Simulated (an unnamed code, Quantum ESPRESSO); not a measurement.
# GaP (F-43m): zone-centre phonons, part 3 of 3

Wanted: the vibrations of GaP (F-43m) at Γ, by two programs.

Quantum ESPRESSO 7.5; DFT PBE, scalar-relativistic, plane waves, JTH PAW pseudopotentials.

So far. Step 6 (Modes with the sum rule): The rule moves no optical mode by more than 0.1 cm⁻¹. Step 9 (Modes along a direction of q (1 0 0)): The field moves one mode, from 345 to 378 cm⁻¹; the others stay.

**10. Cross-check with the unnamed code**

The same cell goes through another code, with its own cutoff. The potentials differ. Its k mesh is centred on Γ.

This step: DFT PBE, scalar-relativistic, plane waves, PAW (unnamed code).

input.yaml reads:

```yaml
crystal:
  lattice:
    - [-2.7524699981, 0.0, 2.7524699981]
    - [0.0, 2.7524699981, 2.7524699981]
    - [-2.7524699981, 2.7524699981, 0.0]
  atoms:
    - { symbol: Ga, position: [0.0, 0.0, 0.0] }
    - { symbol: P, position: [0.25, 0.25, 0.25] }
kpoints:
  mp_grid: { grid: [8, 8, 8] }
hamiltonian:
  xc: pbe
scf:
  occupations: { method: fixed }
output:
  eigenvalues: true
phonons:
  method: dfpt
  dielectric: true
  rigid_motions: translations
```

Launch:

```console
$ dft run input.yaml --threads 4 --pin off --max-ram 8192MiB --backend cpu --events-out ev --progress --plain --runs-dir out
```

Numbers of over 12 decimals in the logs are rounded to 6 here.

The log of the run:

```text
Engine: dft, aarch64-unknown-linux-gnu
Pseudopotentials: kind: paw
Pseudopotential: Ga, paw, valence charge 13, recommended cutoff 420 eV (normal), Ga.paw
Pseudopotential: P, paw, valence charge 5, recommended cutoff 420 eV (normal), P.paw
Functional definition: PBE
  parameter kappa = 0.804
  parameter beta = 0.066725
  exchange = pbe_x(kappa = kappa, mu = beta*pi^2/3)
  correlation = pbe_c(beta = beta)
Crystal: 2 atoms, lattice volume = 41.706 Å³
Basis set: ecut = 420 eV, 869 PW (Γ), exchange–correlation on 54×54×54 points (8 copies of the dense FFT grid, shifted against one another)
Bands: 13, of which v1, the nominal top of the filled ones, is band 9 counted from 1 (8 counted from 0)
Symmetry: 24 space group operations
k-points: 95 of 512 (irreducible under 4 space group operations, time reversal used)
Non-local potential: Ga, projectors of the file, l = 0: 2, l = 1: 2, l = 2: 3, l = 3: 1
Non-local potential: P, projectors of the file, l = 0: 2, l = 1: 2, l = 2: 2
PAW form: soft (Blöchl's): semilocal exchange-correlation on the pseudo side does not see the compensation charge
PAW one-centre angular grid: Ga, 590 points (default); XC on 64 Gauss nodes
PAW one-centre angular grid: P, 110 points (default); XC on 64 Gauss nodes
Initial density: superposition of atomic densities (neutral atoms: chi_scale 0, normalization atom), corrected by the library's trained network
Initial wavefunctions: pseudopotential atomic-orbital guess
Functional: x = pbe(κ = 0.804, μ = 0.219515), c = pbe(β = 0.066725)
SCF iter   1: F=—  HF=-4539.558292 eV  |F-HF|=—  |Δ(HF+E_count)|=         —  Δρ=1.57e-3  dr2=1.43e-3  ethr=1.77e-3  ⟨swp⟩=5.0  Hψ=6521  notcnv=0  defer=171
preconditioner: auto → none  [insulator: Δε(μ)=1.574 eV  Ē_g=15.385 eV  n_scr=14 (ndim 8)  ℏωp=24.4 eV  f_vac=0.016  ε∞_Penn≈3.5]
SCF iter   2: F=—  HF=-4539.557505 eV  |F-HF|=—  |Δ(HF+E_count)|=   7.86e-4  Δρ=1.19e-3  dr2=4.31e-4  ethr=7.93e-6  ⟨swp⟩=2.8  Hψ=3219  notcnv=0  defer=186
SCF iter   3: F=—  HF=-4539.557337 eV  |F-HF|=—  |Δ(HF+E_count)|=   1.68e-4  Δρ=3.63e-4  dr2=5.19e-5  ethr=2.39e-6  ⟨swp⟩=2.0  Hψ=2294  notcnv=0  defer=176
SCF iter   4: F=—  HF=-4539.557385 eV  |F-HF|=—  |Δ(HF+E_count)|=   4.83e-5  Δρ=1.09e-4  dr2=3.80e-6  ethr=2.88e-7  ⟨swp⟩=3.0  Hψ=2262  notcnv=0  defer=169
SCF iter   5: F=—  HF=-4539.557388 eV  |F-HF|=—  |Δ(HF+E_count)|=   3.18e-6  Δρ=2.96e-5  dr2=3.57e-7  ethr=2.11e-8  ⟨swp⟩=2.0  Hψ=2082  notcnv=0  defer=153
SCF iter   6: F=—  HF=-4539.557389 eV  |F-HF|=—  |Δ(HF+E_count)|=   1.06e-6  Δρ=9.64e-6  dr2=2.38e-8  ethr=1.98e-9  ⟨swp⟩=2.0  Hψ=2090  notcnv=0  defer=153
SCF iter   7: F=—  HF=-4539.557389 eV  |F-HF|=—  |Δ(HF+E_count)|=   3.54e-8  Δρ=2.34e-6  dr2=1.10e-9  ethr=1.32e-10  ⟨swp⟩=2.1  Hψ=2064  notcnv=0  defer=154
SCF iter   8: F=-4539.557389 eV  HF=-4539.557389 eV  |F-HF|=5.28e-11  |Δ(HF+E_count)|=  7.92e-10  Δρ=4.74e-7  dr2=4.95e-11  ethr=1.00e-12  ⟨swp⟩=9.9  Hψ=9868  notcnv=0
SCF 1 converged in 8 iterations: F = -4539.557389 eV  dr2 = 4.95e-11
  greatest PAW one-centre occupation: 0.994 electrons in one spin orbital (limit 2), on the Ga atom at site 0 (counted from 0), in its partial waves of l = 2
DFPT response loops at Γ: preconditioner auto → none (the input reference at scf.mixing.eps_inf says where Resta's filter doesn't serve); β = 0.50; Broyden in place of MSR1
── the response to a field inside a basis, on 10×10×10 k-points: an SCF that follows is theirs, and a resumed run solves both again ──
Bands: 10, of which v1, the nominal top of the filled ones, is band 9 counted from 1 (8 counted from 0)
k-points: 110
Initial density: handed on by an earlier stage of this run
Initial wavefunctions: pseudopotential atomic-orbital guess (no wavefunctions were taken with the density)
Eigensolver: Dense (110 Hₖ)
SCF iter   1: F=—  HF=-4539.558462 eV  |F-HF|=—  |Δ(HF+E_count)|=         —  Δρ=1.84e-4  dr2=1.05e-5  ethr=1.00e-1
preconditioner: auto → none  [insulator: Δε(μ)=1.639 eV  Ē_g=13.058 eV  n_scr=14 (ndim 8)  ℏωp=24.4 eV  f_vac=0.011  ε∞_Penn≈4.5]
SCF iter   2: F=—  HF=-4539.558460 eV  |F-HF|=—  |Δ(HF+E_count)|=   2.38e-6  Δρ=1.37e-4  dr2=3.45e-6  ethr=5.82e-8
SCF iter   3: F=—  HF=-4539.558461 eV  |F-HF|=—  |Δ(HF+E_count)|=   8.19e-7  Δρ=1.59e-5  dr2=9.57e-8  ethr=1.92e-8
SCF iter   4: F=-4539.558461 eV  HF=-4539.558461 eV  |F-HF|=5.39e-8  |Δ(HF+E_count)|=   1.30e-7  Δρ=9.43e-6  dr2=3.67e-8  ethr=5.32e-10
SCF 1 converged in 4 iterations: F = -4539.558461 eV  dr2 = 3.67e-8
DFPT response loops at Γ: mixed as the last ones told, above
WARN: field response: ε∞ stands inside a basis, on 10×10×10 points; the force constants stand on the 8×8×8 k-mesh, whose period is 10.52 times the interband length at k = (0.0000, 0.0000, 0.0000), direct gap 1.583 eV, under 14: take them and everything formed from them as unconverged, and compare with a denser kpoints.mp_grid
SCF converged after 8 iterations
Free energy (F): -4539.557389 eV
Harris-Foulkes:  -4539.557389 eV  (|F-HF|=5.28e-11)
Internal energy: -4539.557389 eV  (E = F + TS)
E sigma→0 (E₀):  -4539.557389 eV
Fermi energy:    6.714621 eV
--- Per-component energies (eV) ---
  E_band       = -63.662458
  E_kinetic    = 185.393583
  E_local      = -2220.382896  (includes V_loc(G=0)·N_el)
  E_nonlocal   = 458.828599
  E_hartree    = 1025.135708
  E_xc         = -130.313832
  E_vxc        = -118.413575  (∫ρ·V_xc dr)
  E_paw        = -2558.554658  (= ΣΔE_a)
  E_vpaw       = -419.359090  (= ΣTr[D̂ρ^β])
  E_aug_tail   = -0.000086  (compensation charges beyond the density's cutoff)
  E_ewald      = -1299.663806
  E_smearing   = -0.000000  (= −TS)
  E_closure    = 0.000000  (closes the sum)
  Σ components = -4539.557389   (vs F -4539.557389, Δ=0.00e0)
--- Band table (eV; the first three rows and the last of 95) ---
  k-point 0: bands = [... 5 lower, -5.5571, 6.7146, 6.7146, 6.7146, 8.2980, 10.6065, 10.6065, 10.6065]
  k-point 1: bands = [... 5 lower, -5.3626, 5.0899, 6.4958, 6.4958, 9.0007, 10.9426, 10.9426, 11.1185]
  k-point 2: bands = [... 5 lower, -4.8118, 2.9038, 6.0801, 6.0801, 8.7679, 11.4386, 11.4386, 12.9103]
  k-point 94: bands = [... 5 lower, -2.7278, 0.0987, 4.1339, 4.1339, 8.4309, 8.5633, 17.0707, 17.0707]
--- Phonons (Γ-DFPT): 2 representative perturbations + reference, on 95 of 512 k-points (Σ response iterations 6) ---
  k mesh reduced under 4 symmetry operations, with k and −k counted as one. Each operation leaves every solved perturbation unchanged. A smaller set is not considered because the run solves the response to a homogeneous field
  ASR residual: 9.844e-5 → 0.000e0 eV/Å²; symmetrization residual: 3.938e-6 eV/Å²
  ASR residual per site (eV/Å²): 1.69e-5 9.84e-5
  Γ frequencies (cm⁻¹): 0.00 0.00 0.00 344.92 344.92 344.92
  ε∞ (high-frequency dielectric tensor):
       10.621935    -0.000000     0.000000
       -0.000000    10.621935    -0.000000
        0.000000    -0.000000    10.621935
  ε⁰ (static dielectric tensor: ions relaxed, cell fixed):
       12.852126    -0.000000     0.000000
       -0.000000    12.852126    -0.000000
        0.000000    -0.000000    12.852126
  ε⁰ − ε∞ (ionic part):
        2.230192     0.000000     0.000000
        0.000000     2.230192     0.000000
        0.000000     0.000000     2.230192
  softest optical mode at Γ: 344.92 cm⁻¹; the repairs (sum rule, projections) moved no ω² at Γ by more than (1.04 cm⁻¹)²
  Born effective charges Z* (e; rows j = field, columns β = displacement):
    site 0:
         2.19611    0.00000    0.00000
        -0.00000    2.19611    0.00000
         0.00000   -0.00000    2.19611
    site 1:
        -2.19611   -0.00000   -0.00000
         0.00000   -2.19611   -0.00000
        -0.00000    0.00000   -2.19611
  Z* charge neutrality: 1.971e-4 e pre-enforcement
  solved inside a basis spanned on kpoints, on 10×10×10 k-points transformed towards the longest dipole: ε∞ is read to err by 2.9e-2, Z* by 1.4e-2 e (field_mesh: kpoints solves on kpoints); Z* is corrected for what the basis lacks
  optical modes at Γ without the LO–TO term, one row a degenerate level:
      ω (cm⁻¹)  modes    IR ((D/Å)²/amu)
        344.92      3            15.5646
  optical modes at Γ + LO–TO along q̂ = [1.0000, 0.0000, 0.0000]:
      ω (cm⁻¹)  modes    IR ((D/Å)²/amu)
        344.92      2            10.3764
        379.41      1             5.1882
  optical modes at Γ + LO–TO along q̂ = [0.0000, 1.0000, 0.0000]:
      ω (cm⁻¹)  modes    IR ((D/Å)²/amu)
        344.92      2            10.3764
        379.41      1             5.1882
  optical modes at Γ + LO–TO along q̂ = [0.0000, 0.0000, 1.0000]:
      ω (cm⁻¹)  modes    IR ((D/Å)²/amu)
        344.92      2            10.3764
        379.41      1             5.1882
```

It took 25 s on 4 threads of Arm Neoverse N1, shared host; peak memory 0.55 GiB.

Numbers from this step:

- gap on the k-mesh: 1.583 eV
- sum-rule residual before enforcement: 9.84e-5 eV/Å²
- miss of the charge sum rule: 1.97e-4 e
- estimated error of the dielectric tensor: 0.02893
- estimated error of the Born charges: 0.01359 e
- mean high-frequency dielectric constant: 10.62
- largest Born charge in size (third of the trace): 2.196 e
- mean static dielectric constant: 12.85
- highest mode moved by the LO-TO term: 379.4 cm⁻¹

Transverse modes. Lines of the infrared spectrum (strongest = 100):

```csv
position (cm⁻¹),label,"IR intensity ((D/Å)²/amu), degenerate modes summed, relative"
345,T2,100
```

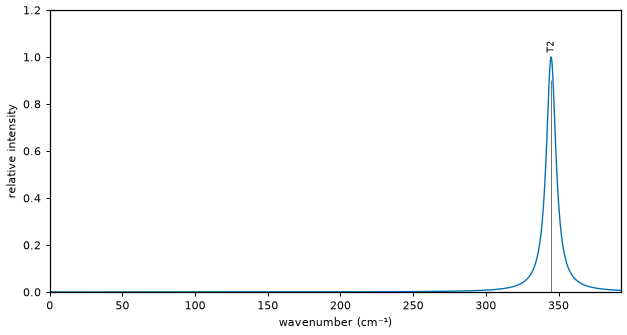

The infrared spectrum, broadened with Lorentzians of width 8 cm⁻¹; bars mark the lines.

The log warns that the force constants on this k mesh are to be taken as unconverged.

**11. Side by side: QE JTH and the unnamed code, PAW**

Numbers from this step:

```
root-mean-square difference : 0.07 cm⁻¹
largest difference          : 0.07 cm⁻¹
```

Frequencies side by side, by row:

```csv
q (reciprocal lattice),mode,QE JTH (cm⁻¹),"unnamed code, PAW (cm⁻¹)"
0 0 0,1,0,0
0 0 0,2,0,0
0 0 0,3,0,0
0 0 0,4,344.9,344.9
0 0 0,5,344.9,344.9
0 0 0,6,344.9,344.9
```

The two runs side by side. Further quantities:

```csv
quantity,QE JTH,"unnamed code, PAW"
mean ε∞,11.63,10.62
"largest Born charge in size (e; the first before, the second after the charge sum rule)",2.322,2.196
```

At the zone centre the largest difference (acoustic modes at Γ apart) is 0.02 % of the highest mode; ε∞ differs by 9.5 %.

**12. Results**

```json
{
  "space group after relaxation": "F-43m",
  "volume per atom": "20.9 Å³",
  "gap on the k-mesh": "1.58 eV",
  "highest optical zone-centre mode (no LO-TO term)": "344.9 cm⁻¹",
  "highest mode moved by the LO-TO term (probably not converged in the k mesh)": "378.4 cm⁻¹",
  "mean high-frequency dielectric constant (probably not converged in the k mesh)": "11.6",
  "largest Born charge in size (third of the trace) (probably not converged in the k mesh)": "2.32 e",
  "mean static dielectric constant (probably not converged in the k mesh)": "14.0",
  "imaginary optical modes at the zone centre (no q mesh in this session)": "none",
  "largest difference from the unnamed code, PAW": "0.07 cm⁻¹"
}
```

At the PBE level the optical modes of GaP (F-43m) at the zone centre (no LO-TO term) lie at 345 cm⁻¹. Along the directions run, the highest mode that the macroscopic field moves lies at 378 cm⁻¹. Lattice motion raises the mean dielectric constant from 11.63 to 14.00. The Born charges miss their sum rule by 0.12 e, a sign that the k mesh or the cutoff is short for the field response. ε∞, the Born charges and what follows from them are probably not converged in the k mesh. The Lyddane-Sachs-Teller relation holds: (ωLO/ωTO)² is 1.20 and ε₀/ε∞ is 1.20. QE JTH and the unnamed code, PAW agree to 0.07 cm⁻¹ (0.02 % of the highest mode compared) on all solved modes but the acoustic ones at Γ, without the LO-TO term. The highest LO mode, which hangs on the field response, is 378 against 379 cm⁻¹. The mean ε∞ is 11.63 against 10.62: the first is summed on the ground state's k mesh, while the unnamed code refines the mesh of its field response, and the potentials differ. These are harmonic frequencies at zero temperature: anharmonic shifts and linewidths and thermal expansion are left out. The unnamed code's log warns that force constants on this k mesh are to be taken as unconverged, an error that the frequencies of both programs share.

[Host names and launcher messages were left out of these logs when they were recorded.]

[Logs are printed without paths, hosts, clocks, repeated set-up lines and the standing remarks that a program may print on its own settings, such as how far it seeks lower states.]

[Hosts, paths, dates, database ids (printed as entryN), source tags and the programs' standing remarks are cut or masked in the printed files.]
